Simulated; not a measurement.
```yaml
crystal:
  lattice:
    - [3.60360, 0.00000, 0.00000]
    - [-1.80180, 3.12081, 0.00000]
    - [0.00000, 0.00000, 5.90050]
  atoms:
    - { symbol: Ca, position: [0.00000, 0.00000, 0.50000] }
    - { symbol: Mg, position: [0.66667, 0.33333, 0.00000] }
```

Space group P-6m2; a structure from a database of computed crystals, not necessarily the ambient phase.

Computed with an electronic-structure code, DFT PBE, scalar-relativistic, plane waves, PAW.

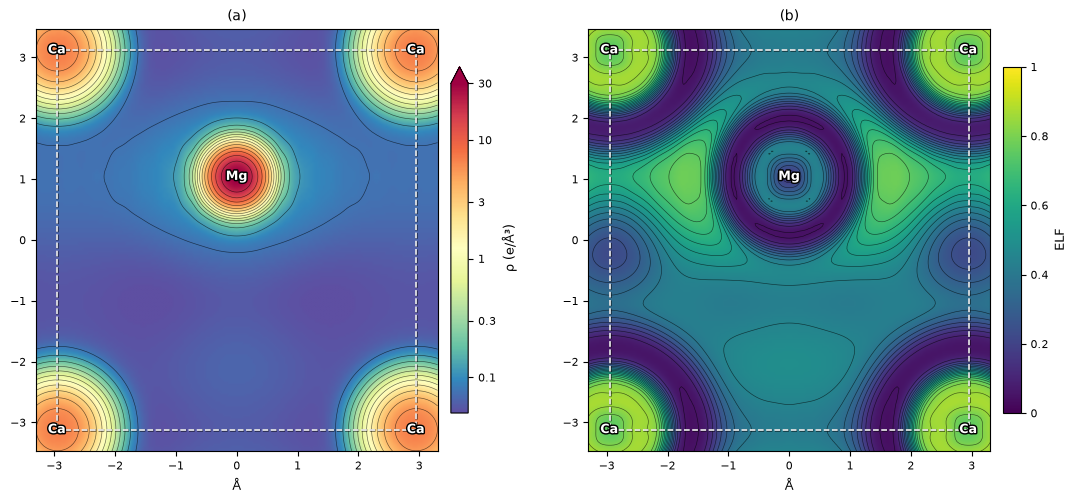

CaMg. (a) valence pseudo-density; (b) electron localisation function on the (110) plane of the conventional cell.

> Interpret the plot.

The plane passes through Ca and Mg nuclei. Ca–Mg (3.61 Å): the density is about 0.07 e/Å³ at the midpoint; the ELF peaks at about 0.60 between the atoms. Between the atoms the lowest density in this plane is 0.05 e/Å³. The features right at Ca lie inside the PAW spheres, where the map follows smoothed inner orbitals and isn't to be read closely.

Run time: a run of the PBE single point behind this (2 atoms in its input) needed 36 s of wall time on one thread of Arm Neoverse N1, with a peak memory of 0.44 GiB. The host was shared with other jobs. The program was a development build.
